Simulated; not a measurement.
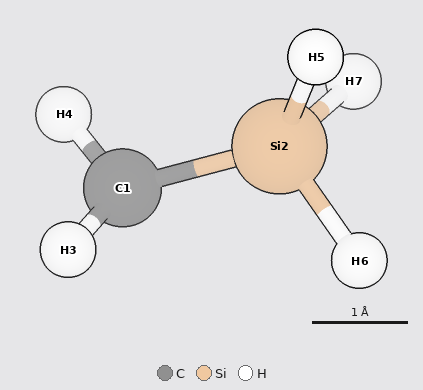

Fig. 1: The input geometry (ball-and-stick view, seen at a tilt; atoms are numbered from 1 in the order of the input).

## Run report: CH5Si (charge −1), single-point calculation

The run: single-point calculation of CH5Si, charge −1. Method and program: RKS r2SCAN-D4/def2-TZVPPD.

The geometry is a minimum found at another level. The geometry comes from this level: PBE0-D4/def2-TZVPD.

Input file:
```yaml
crystal:
  periodic: [false, false, false]
  atoms:
    - {symbol: C, position_ang: [-0.116746, -1.104448, 0.364673]}
    - {symbol: Si, position_ang: [0.102953, 0.597789, -0.092840]}
    - {symbol: H, position_ang: [-1.137022, -1.466129, 0.515091]}
    - {symbol: H, position_ang: [0.521914, -1.849822, -0.115882]}
    - {symbol: H, position_ang: [-0.272515, 1.221967, -1.459565]}
    - {symbol: H, position_ang: [-0.648449, 1.554552, 0.812328]}
    - {symbol: H, position_ang: [1.549876, 1.046091, -0.023806]}
basis:
  gaussian: {orbitals: "def2-TZVPPD.json"}
total_charge: -1
hamiltonian: {xc: r2scan, dispersion: d4}
```

Machine: 2 threads of Arm Neoverse V1, 95 GiB of memory available, shared host.

Run as:
```bash
dft run in.yaml --threads 2 --pin off --events-out ev --progress --plain --max-ram 4352MiB
```

What the program printed:
```
Functional definition: r2SCAN
  name "r2SCAN"
  cite "Furness, Kaplan, Ning, Perdew & Sun, J. Phys. Chem. Lett. 11, 8208 (2020) doi:10.1021/acs.jpclett.0c02405"
  cite "Furness, Kaplan, Ning, Perdew & Sun, J. Phys. Chem. Lett. 11, 9248 (2020) doi:10.1021/acs.jpclett.0c03077"
  parent r2scan
  parameter k0 = 0.174
  parameter k1 = 0.065
  parameter a1 = 4.9479
  exchange = r2scan_x(k0 = k0, k1 = k1, a1 = a1)
  correlation = r2scan_c
774 factors; their error is unknown
mean field evaluation 1: about -8990.2801 eV, gradient 4.0e1 eV
mean field evaluation 2: about -8976.9243 eV, gradient 7.1e1 eV
mean field evaluation 4: about -8994.3725 eV, gradient 1.6e0 eV
mean field evaluation 8: about -8994.3823 eV, gradient 8.7e-2 eV
mean field evaluation 16: about -8994.3600 eV, gradient 4.8e-5 eV
mean field -8994.35998730 eV, -330.5366329369 hartree, gradient 4.8e-5 eV, S^2 0.000000; 0 other end points of the search recorded, 0 dependent functions left out
reference -8994.36000202 eV, -330.5366334782 hartree; 13, 13 occupied and 157, 157 virtual orbitals, 774 factors
Total energy: -8994.39185798 eV, -330.5378041629 hartree
```

Key numbers:

| quantity | value |
| --- | --- |
| outcome | converged |
| total energy | −8994.3919 eV |
| mean-field energy | −8994.3600 eV |
| dispersion energy | −0.0319 eV |
| SCF solution under orbital rotations | stable |
| wall time | 3.1 s (CPU time 5.8 s) |
| peak memory | 0.17 GiB |
